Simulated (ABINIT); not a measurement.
# Electron bands of PbBrCl

PbBrCl, tetragonal, space group P4/nmm (No. 129), with a = 4.703 Å and c = 7.902 Å. These bands were calculated in ABINIT with the LDA functional (a plane-wave cutoff of 925 eV). Dots are the computed points. Zero is the top of the valence band.

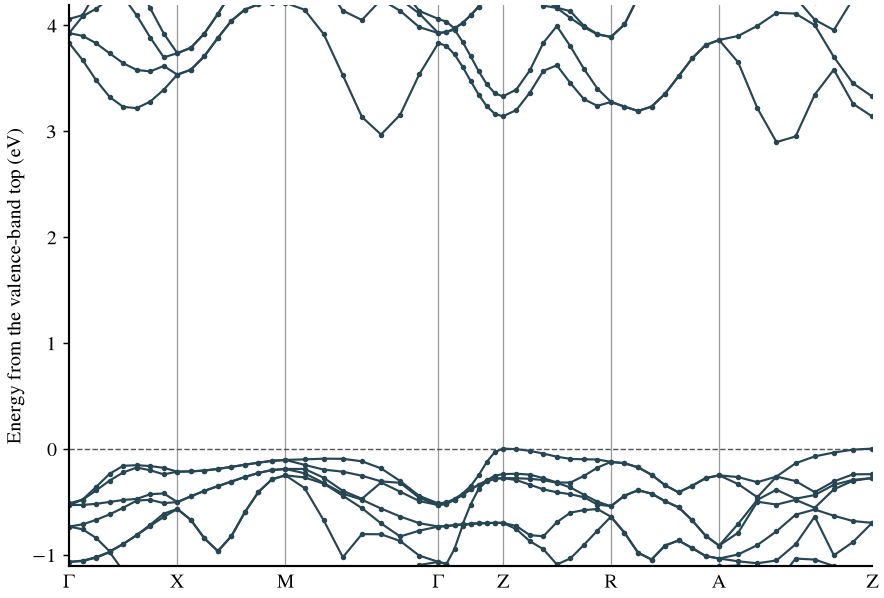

## Read from the plot

1. Where on the path does the valence band peak?
2. Where does the lowest empty state lie?
3. Is the gap on this path direct, and how large is it?

## Answers

1. At Z.
2. Between A and Z (about 37 % of the way from A).
3. Indirect, 2.89 eV; the smallest vertical gap is 3.09 eV.

Gaps from LDA tend to fall short of measured ones, often by a third or more. Spin–orbit coupling is left out; with Pb in the crystal it would split and shift some of these bands, gaps included. The structure is taken as given: this run doesn't tell whether it is the form that the compound takes at room conditions.

Measured cost of this study's runs, whether or not they are used above (ABINIT, LDA, PbBrCl, 6 atoms, cutoff 34 Ha), all on 4 MPI ranks of Arm Neoverse V1, shared host:

| run | k-mesh | wall time |
| --- | --- | --- |
| SCF | 4×4×4 | 2.6 min |
| bands | – | 3.9 min |

Each time is that of one step. Some steps read the files of earlier runs, which need not all be listed here.
